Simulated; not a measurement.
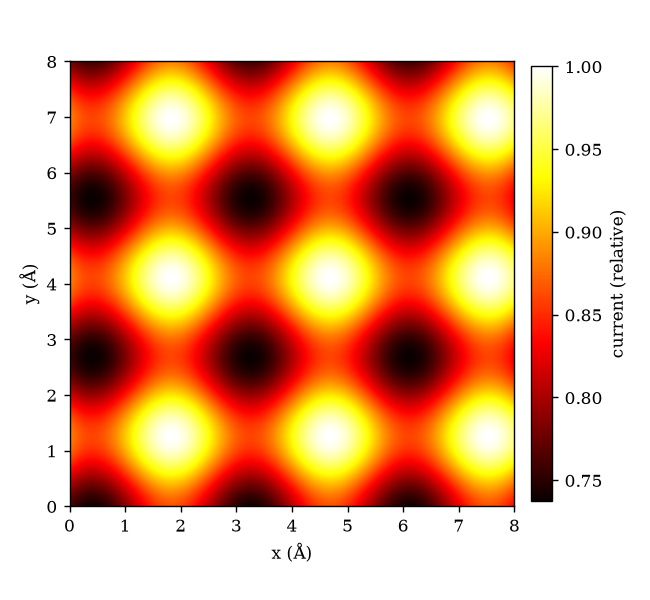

Simulated STM image (constant-height image 3.0 Å above the topmost atom, sample bias +0.50 V).

Images follow the Tersoff–Hamann model: the current is the local density of the sample's states between the Fermi level and the bias, at the tip's centre. Bias windows are sharp sums over the levels of the k mesh.

> Read the surface lattice from the image: type, spacings and angle.

The pattern repeats on a square lattice with shortest vectors of 2.9 Å at 90°, a cell of 8.2 Å², with 1 maximum above 60 % of the range in each cell.

The surface:

ZnPt(001) (P4/mmm bulk, 7 atomic planes (those closer than 0.6 Å count as one), 11 Å, Pt-terminated, slab composition Pt4Zn3). The brightest spots lie over the top Pt atoms; the darkest points are over the sites above the Zn atoms 1.7 Å below the top plane.

Level of theory: DFT PBE, scalar-relativistic, plane waves, PAW. Cutoff 420 eV, 17 × 17 k-points, Gaussian smearing 0.1 eV, dipole correction. The slab is a cut without reconstruction beyond its cell, at the source's lattice constants, with its lower half held fixed and the rest relaxed. No spin polarisation. Spin–orbit coupling is left out; with Pt it can shift levels and gaps. The run couldn't confirm all of its levels under its output density. The run warns that the functional's potential is rough in the thin density of the vacuum, where the tip is; weak contrasts and barriers may feel it.

Timing: of two timed runs behind this (inputs of 7 atoms), the shorter took 2.2 min of wall time and the longer 3.8 min, on one thread of Arm Neoverse N1. Of these: PBE relaxation, 2.2 min. Launch command: `dft run input.yaml --threads 1 --pin off --max-ram 2211MiB --backend cpu --events-out ev --progress --plain --runs-dir out`. The hosts were shared with other jobs. The program was a development build.
